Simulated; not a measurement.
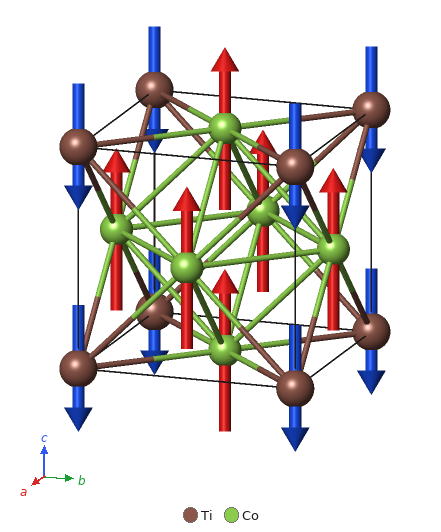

A ball-and-stick rendering, viewed slightly off an axis. The simulation cell is drawn as a box. Arrows are the site magnetic moments above 0.25 μB; longer means larger, and red and blue are up and down (without spin-orbit coupling the axis itself is arbitrary).

This is the state reached for TiCo3. Electronic-structure method: DFT LDA, scalar-relativistic, plane waves, PAW. Parameters: an energy cutoff of 420 eV, a 10×10×10 sampling of the Brillouin zone, Gaussian smearing of 0.05 eV, collinear spins.

Q: What is the magnetic arrangement?

A: Ferrimagnetic (within this cell). Site moments: 1 Ti −0.3 μB and 3 Co +1.0 μB. The net spin moment of the whole cell is 2.6 μB.

The model was built from a structure as deposited in the Crystallography Open Database. Earlier steps of the study may have refined or changed the cell and positions. The program was used for an electronic-structure calculation on it.

At this level of theory the cell isn't at rest (stretched, at -18 GPa), so its distances can differ from those at equilibrium, the more so the softer the solid, and its magnetic state may change on relaxation.

Cost: the LDA single point behind this (4 atoms in its input) took 50 s (wall time) on 4 threads of AMD EPYC 7R43 (Zen 3), with a peak memory of 0.94 GiB. The command was `dft run input.yaml --threads 4 --pin off --max-ram 9216MiB --backend cpu --events-out ev --progress --plain --runs-dir out`. The host was shared, and the program was a development build.
